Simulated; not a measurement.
# The vacancy V_P in BP (F-43m) at charge +3, part 2 of 2

How does the lattice of BP (F-43m) respond to V_P at charge +3, and which states lie at the filling edge? The model is a cell of 64 host atoms with 1 P taken out.

Plane-wave PAW DFT, r2SCAN; relaxation and single points of a defect supercell at fixed charge in a uniform background.

So far: Set-up; Geometry, r2SCAN.

### 2. Geometry, r2SCAN (continued)

Level of this step: plane-wave PAW DFT, r2SCAN; relaxation of all atoms of a defect supercell at fixed charge in a uniform background; PAW set soft_1.

Relaxation path:

```
step  energy less that of the first step (eV)  largest force component (eV/Å)
   1                                   0.0000                          2.0329
   2                                  -1.5385                          0.8575
   3                                  -2.0425                          0.7319
   4                                  -2.0162                          0.8612
   5                                  -2.2876                          0.3039
   6                                  -2.3539                          0.0878
   7                                  -2.3493                          0.1267
   8                                  -2.3576                          0.0050
   9                                  -2.3576                          0.0028
  10                                  -2.3576                          0.0038
  11                                  -2.3576                          0.0052
```

Relaxation steps 4, 7 were tried and not accepted.

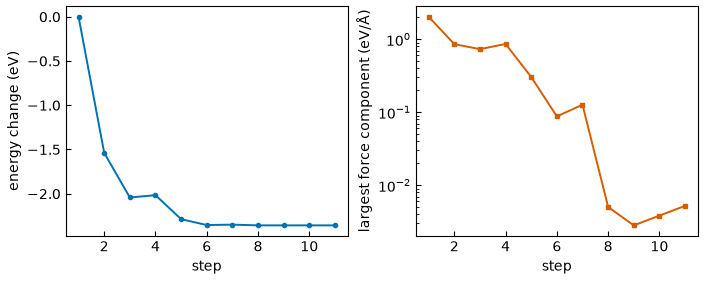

Energy and largest force along the relaxation.

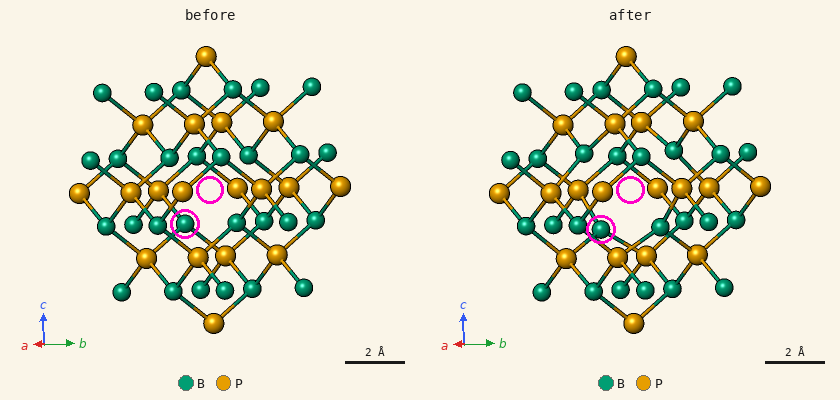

Before and after: the atoms that start within 5 Å of the centre. B12, which moves most, is ringed if it is among them. A ring with no atom in it marks the empty centre.

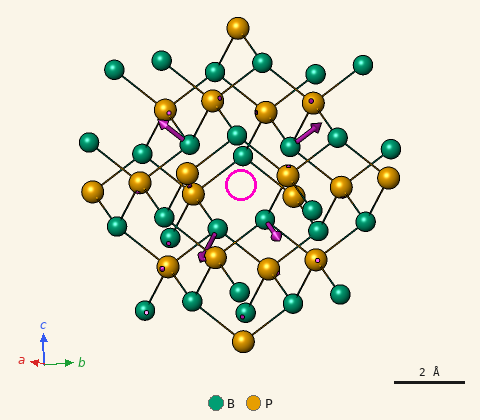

Displacements in the relaxation from the typed sites near the centre, exaggerated, the mean shift taken out; the longest in the cell stands for 0.34 Å. A ring marks the centre wherever it is empty.

The atoms that moved most (Å, from the sites as typed, ahead of the random displacement, the mean shift of all atoms taken out):

```
atom      dx      dy      dz  length
 B12  -0.198  -0.195   0.195   0.340
 B26  -0.153   0.155  -0.156   0.267
 B41   0.159   0.152   0.152   0.267
 B56   0.158  -0.151  -0.152   0.266
  P7   0.033  -0.009   0.008   0.035
 P30   0.028   0.003  -0.004   0.028
  P6  -0.006  -0.011  -0.022   0.026
 P13  -0.007   0.020   0.011   0.024
```

The largest force component ends at 0.0052 eV/Å, within the tolerance of 0.02 eV/Å. The energy fell by 2.36 eV, counted from the randomly displaced start.

The atoms nearest to the centre after the run:

```
atom  distance (Å)
 B56         2.223
 B41         2.232
 B26         2.232
 B12         2.311
 P22         3.200
 P15         3.208
 P37         3.209
 P30         3.209
 P60         3.209
 P28         3.210
 P14         3.213
 P45         3.213
 P44         3.215
  P7         3.223
  P6         3.224
 P13         3.229
```

### 3. Single point on the relaxed structure

Defect states can disperse in a cell of this size, so the energy is taken again at a 2×2×2 shifted mesh, on the relaxed structure. This run also reports how far each state near the gap is spread, and the spin density at the nuclei.

The sampling is now a 2×2×2 shifted mesh.

qp3_M2.point/input.yaml

```yaml
crystal:
  checkpoint: "../qp3_M2.relax.run"
  host: checkpoint
total_charge: 3
basis:
  ecutwfc: 500
  xc_grid: 2
hamiltonian:
  xc: r2scan
  pseudopotentials: { kind: paw, paw: { folder: soft_1 } }
kpoints:
  mp_grid: { grid: [2, 2, 2], shift: [0.5, 0.5, 0.5] }
magnetization:
  spin_polarized: true
  initial_magnetization: 2
  spin_locking: { lock_magnetization: hard }
scf:
  occupations: { method: fermi_dirac, width: 0.01 }
  max_iter: 60
output:
  forces: true
  eigenvalues: true
  charged_corrections:
    epsilon: 9.31
    static_epsilon: 9.42
    defect_position: [0.375, 0.375, 0.625]
  eigenstates: { localisation: true }
  populations: true
  efg: {}
checkpoint:
  read: "../qp3_M2.relax.run"
  write: "../qp3_M2.point.run"
  compress: false
  write_wavefunctions: false
  write_every: 100000
```

On the command line:

```
$ dft run input.yaml --threads 4 --pin off --max-ram 7536MiB --backend cpu --events-out ev --progress --plain --runs-dir out
```

Numbers of over 12 decimals in the logs are rounded to 6 here.

Log:

```text
[...]
crystal.checkpoint: the structure is that of <dir>, a `relax` run, at its step 11: its result, under r2scan at a charge of 3 e; 63 atoms read, 0 with a starting moment; crystal.structure_sha256 for this input is
[...]
Crystal: 63 atoms, lattice volume = 746.819 Å³
Basis set: ecut = 500 eV, 18949 PW (Γ), exchange–correlation on 144×144×144 points (8 copies of the dense FFT grid, shifted against one another)
Bands: 188, of which v1, the nominal top of the filled ones, is band 124 counted from 1 (123 counted from 0)
Symmetry: 1 space group operations
[...]
k-points: 4 of 8 (time reversal used)
[...]
Stability of the state it starts from, as read at its close in the collinear treatment: not read, because the mixer in use, unlike msr1, does not test its closes by its own steps (another_mixer); its run was given moments
Starting moments: Σ|m| = 2 μB on 63 of 63 sites; this step starts from the density that it was given
[...]
SCF iter   1: F=—  HF=-28595.599380 eV  |F-HF|=—  |Δ(HF+E_count)|=         —  Δρ=1.76e-3 (↑1.76e-3 ↓1.33e-3)  dr2=7.47e-2  dr2_τ=2.70e-4  dr2_m=4.25e-3  M=2.000 μB ∫|m|=2.128 μB  β_m=1.20  ethr=3.01e-5  ⟨swp⟩=5.8  Hψ=11631  notcnv=0  defer=1
[...]
spin=Collinear: Kerker preconditioning applied to the charge; magnetization (m = ρ↑ − ρ↓) channel mixes plain (no charge-response kernel on spin).
SCF iter   2: F=—  HF=-28595.621598 eV  |F-HF|=—  |Δ(HF+E_count)|=   2.22e-2  Δρ=1.26e-3 (↑1.26e-3 ↓9.83e-4)  dr2=5.98e-2  dr2_τ=6.47e-5  dr2_m=5.48e-4  M=2.000 μB ∫|m|=2.104 μB  β_m=1.20  ethr=3.01e-5  ⟨swp⟩=3.6  Hψ=3135  notcnv=0  κ⁻¹=1.0e0(r=1)
[...]
SCF iter  15: F=-28595.619690 eV  HF=-28595.619690 eV  |F-HF|=7.35e-10  |Δ(HF+E_count)|=   3.18e-9  Δρ=4.26e-7 (↑4.26e-7 ↓3.66e-7)  dr2=5.40e-9  dr2_τ=2.31e-11  dr2_m=1.13e-10  M=2.000 μB ∫|m|=2.099 μB  ethr=8.52e-12  ⟨swp⟩=4.0  Hψ=3668  notcnv=0
SCF 1 converged in 15 iterations: F = -28595.619690 eV  dr2 = 5.40e-9
[...]
this state was not tested for a lower state beside it, because the mixer in use, unlike msr1, does not test its closes by its own steps (another_mixer; see scf.mixing.algorithm and scf.lower_state_search)
SCF converged after 15 iterations
Magnetization: 2.0000 μB (125.0000 up, 123.0000 down)
Absolute magnetization: 2.1003 μB (∫|ρ↑−ρ↓|, with the PAW one-centre terms)
[...]
Per-site moments (μB) at R_I (Å): [(0.00946784, 0.807439), (0.014919, 0.805010), (0.014868, 0.805320), [... 60 left out ...]
Free energy (F): -28595.619690 eV
[...]
Internal energy: -28595.614694 eV  (E = F + TS)
E sigma→0 (E₀):  -28595.617192 eV
Entropy (-TS):   -0.004996 eV (-0.079 meV/atom)
Fermi energy:    8.310778 (↑ 8.923420, ↓ 8.283133) eV
[...]
--- Forces (eV/Å), atoms counted from 1 ---
  atom   1  B      0.03064778    -0.04668695     0.02973713
  atom   2  B      0.04847767    -0.03531526    -0.06139982
  [... 9 atoms left out ...]
  atom  12  B      0.24721533     0.08738333    -0.10801642
  [... 2 atoms left out ...]
  atom  15  P      0.02271339     0.04084508    -0.00086700
  [... 6 atoms left out ...]
  atom  22  P      0.01867406    -0.00408882    -0.04400183
  [... 3 atoms left out ...]
  atom  26  B      0.01693144     0.08491544    -0.06502591
  [... 1 atom left out ...]
  atom  28  P      0.00260604    -0.03559324    -0.01530631
  [... 1 atom left out ...]
  atom  30  P     -0.06440884    -0.01105847     0.00741476
  [... 6 atoms left out ...]
  atom  37  P      0.00296254    -0.00677942     0.02403356
  [... 3 atoms left out ...]
  atom  41  B      0.03510938     0.09129724     0.00654574
  [... 14 atoms left out ...]
  atom  56  B      0.04103745    -0.01781771    -0.07821440
  [... 3 atoms left out ...]
  atom  60  P     -0.09059224     0.09950761     0.02731395
  [... 3 atoms left out ...]
  max |Σ_I F_I| component: 3.18e-3 eV/Å
--- PAW observables at the nuclei: V_zz in 10²¹ V/m², potentials from the cell's mean, atoms counted from 1 ---
  [... 22 lines on atoms farther from the defect left out ...]
  atom  12  B  V_zz =    +3.373283   η = 0.0368   by run symmetry: allowed
            electrostatic potential = -324.692927 V   contact ρ = 486.280120 e/Å³   contact ρ_s (e/Å³): all electrons +0.160387, valence +0.234929
  [... 4 lines on atoms farther from the defect left out ...]
  atom  15  P  V_zz =    +1.009011   η = 0.5001   by run symmetry: allowed
[...]
atom  22  P  V_zz =    +0.976752   η = 0.5147   by run symmetry: allowed
[...]
atom  26  B  V_zz =    +3.168453   η = 0.0164   by run symmetry: allowed
[...]
atom  28  P  V_zz =    +1.371766   η = 0.4667   by run symmetry: allowed
[...]
atom  30  P  V_zz =    +1.505643   η = 0.6069   by run symmetry: allowed
[...]
atom  37  P  V_zz =    +1.177283   η = 0.4018   by run symmetry: allowed
[...]
atom  41  B  V_zz =    +3.136794   η = 0.0198   by run symmetry: allowed
[...]
atom  56  B  V_zz =    +3.123137   η = 0.0159   by run symmetry: allowed
[...]
atom  60  P  V_zz =    +0.873462   η = 0.7941   by run symmetry: allowed
[...]
--- Charged-cell corrections in eV (Makov–Payne, q = +3.000 e, ε = 9.310 of the electrons, 9.420 with the ions) ---
[...]
E_corr1          = +2.176612  (monopole, q²α_M/2εL)
  F Makov-Payne    = n/a  (the rows are of the electrons' constant alone; dft place-levels tells what screens the charge)
[...]
--- Band table (eV; the first three rows and the last of 8) ---
[...]
[... further k-points left out ...]
--- Löwdin populations: 63 sites ---
  site symbol       q [e]    m [muB]
     0      B      3.5929     0.0152
     1      B      3.5779     0.0259
  [... 9 atoms left out ...]
    11      B      3.3410     0.1980
  [... 2 atoms left out ...]
    14      P      4.2527     0.0015
  [... 6 atoms left out ...]
    21      P      4.2529     0.0007
  [... 3 atoms left out ...]
    25      B      3.3621     0.2644
  [... 1 atom left out ...]
    27      P      4.2526    -0.0032
  [... 1 atom left out ...]
    29      P      4.2533    -0.0032
  [... 6 atoms left out ...]
    36      P      4.2528    -0.0050
  [... 3 atoms left out ...]
    40      B      3.3621     0.2593
  [... 14 atoms left out ...]
    55      B      3.3623     0.2593
  [... 3 atoms left out ...]
    59      P      4.2526     0.0010
  [... 3 atoms left out ...]
  spilling = 0.008426 (of n_electrons = 248.000000)
```

Wall time 3.7 min (4 threads of Arm Neoverse V1, shared host); peak memory 4 GiB.

Under r2SCAN at a 2×2×2 shifted mesh the largest force component on this structure is 0.25 eV/Å, so it isn't at rest in these settings.

From eigenstates.tsv, first k-point; energies on the run's zero. The participation number counts the atoms that a state is spread over, of 63; bands count from 0.

```
spin  band  energy (eV)  occupation  participation  largest share on  share
down   117        7.311        1.00           49.5               B59   0.04
down   118        7.313        1.00           51.6               B19   0.04
down   119        7.545        1.00           43.8               P55   0.06
down   120        7.614        1.00           42.9               B34   0.06
down   121        7.730        1.00           53.8               B50   0.03
down   122        8.248        0.97           58.3                B9   0.03
down   123        8.379        0.00           57.8               B58   0.03
down   124        8.921        0.00           12.8               B56   0.15
down   125       10.055        0.00            5.7               B12   0.40
down   126       10.612        0.00            8.2               B56   0.25
down   127       10.628        0.00            8.2               B26   0.31
  up   119        7.503        1.00           42.5               P55   0.06
  up   120        7.544        1.00           42.2               P55   0.06
  up   121        7.681        1.00           53.5               B50   0.03
  up   122        8.196        1.00           57.2                B9   0.03
  up   123        8.268        1.00           53.6               B26   0.05
  up   124        8.301        1.00           15.6               B56   0.14
  up   125        9.617        0.00            4.9               B12   0.44
  up   126       10.034        0.00            7.5               B26   0.33
  up   127       10.035        0.00            7.4               B41   0.25
  up   128       10.945        0.00           59.5               P38   0.02
  up   129       10.968        0.00           59.7                P5   0.02
```

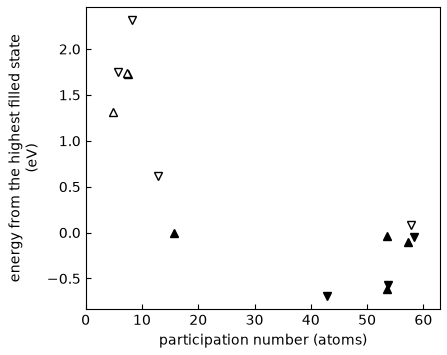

States next to the filling edge at the first k-point: energy against spread. Filled marks are occupied, open marks empty; triangles up and down are the spins.

Löwdin populations of the atoms near the centre, and their excess over far atoms of the same element, which can also hold differences between inequivalent host sites (the log counts sites from 0):

```
atom  distance from the centre (Å)  electrons  excess
 B56                          2.22      3.362  -0.221
 B41                          2.23      3.362  -0.221
 B26                          2.23      3.362  -0.221
 B12                          2.31      3.341  -0.242
 P22                          3.20      4.253  -0.007
 P15                          3.21      4.253  -0.007
 P37                          3.21      4.253  -0.007
 P30                          3.21      4.253  -0.007
```

The largest moments in the atoms' spheres: B26 0.09, B56 0.09, B41 0.08, B12 0.06, B49 0.02, B32 0.02 μB.

Isotropic hyperfine couplings from the contact spin densities (Fermi contact term with core polarisation, no dipolar part), the largest:

```
atom  isotope  distance from the centre (Å)  contact spin density (e/Å³)  A (MHz)
 B26      11B                          2.23                        0.217     23.0
 P23      31P                          6.41                        0.171     23.0
 P63      31P                          6.41                        0.162     21.8
 P39      31P                          6.41                        0.161     21.6
 B41      11B                          2.23                        0.195     20.7
 B56      11B                          2.22                        0.191     20.3
 B12      11B                          2.31                        0.160     17.0
 P37      31P                          3.21                      -0.0598     -8.0
 P44      31P                          3.21                      -0.0591     -7.9
 P22      31P                          3.20                      -0.0569     -7.6
```

From the caveats of place-levels on the r2SCAN run of this state at a 2×2×2 shifted mesh, each cut to its opening words:

- charge +3 (2 μB): it parts from the run at its places by a charge that spreads by about 2.2 Å along one vector (1.6 Å or more is wide), by its potential at epsilon 9.31, taken [...]
- charge +3 (2 μB): the host's ions (past the first shell or, of a walk that freed a part, those that it held) aren't shown at rest: they stand up to 0.034 Å off their sites, 1.37 [...]
- charge +3 (2 μB): its moments are held at its close (magnetization.spin_locking), by a field of 0.028 eV a Bohr magneton, and its energy and levels are of the state that this [...]
- charge +3 (2 μB): flagged: stability check not made

### 4. Results

- charge: +3
- total moment: 2.00 μB, locked in the input
- energy over the lowest state of this charge, uncorrected: 0.26 eV
- energy gained in the first finished relaxation of this state as set up: 2.36 eV, from the randomly displaced start
- largest displacement from the ideal sites: 0.34 Å
- atoms nearest to the centre: B 2.22, B 2.23, B 2.23, B 2.31, P 3.20, P 3.21, P 3.21, P 3.21, P 3.21, P 3.21, P 3.21, P 3.21, P 3.21, P 3.22 Å
- states at the filling edge: filled in part

In words: At charge +3 the cell relaxes by 2.36 eV from its start (a figure that depends in part on that start) in its first finished relaxation; after the last one (r2SCAN) atoms stand up to 0.34 Å from the ideal sites. place-levels (r2SCAN) holds charge +3 at 0 μB (lowest) and 2 μB (0.03 eV over the lowest), and puts (+3/+2) at -0.09 eV (with band filling) (no change of the lowest state) above the valence top, with a gap of 1.37 eV. Another run of this charge, with another spin or start, lies 0.26 eV lower under r2SCAN at a 2×2×2 shifted mesh, so this is not the ground state. The energy fell by 2.358 eV from the randomly displaced start; against the sites as typed, B12 ends farthest off, by 0.34 Å, once the mean shift is taken out. Under r2SCAN at a 2×2×2 shifted mesh, some levels at the filling edge are filled in part, under a smearing of 0.01 eV. Under r2SCAN the spin or a carrier reads as spread out; as far as it is, those hyperfine couplings shrink as the cell grows and aren't those of a centre alone. What this leaves open: r2SCAN makes the gap too small and tends to spread out bound carriers; force components of up to 0.25 eV/Å remain in a run at the final settings.

[Logs are printed without paths, hosts, clocks, repeated set-up lines and the standing remarks that a program may print on its own settings, such as how far it seeks lower states.]

[Hosts, paths, dates, database ids (printed as entryN), source tags and the programs' standing remarks are cut or masked in the printed files.]

[A defect's name tells the site on which it was built; relaxed atoms can leave that site.]

[For some hosts the program warned that the k-mesh of the response run may be too coarse for force constants and the static dielectric constant; such warnings are not shown here.]
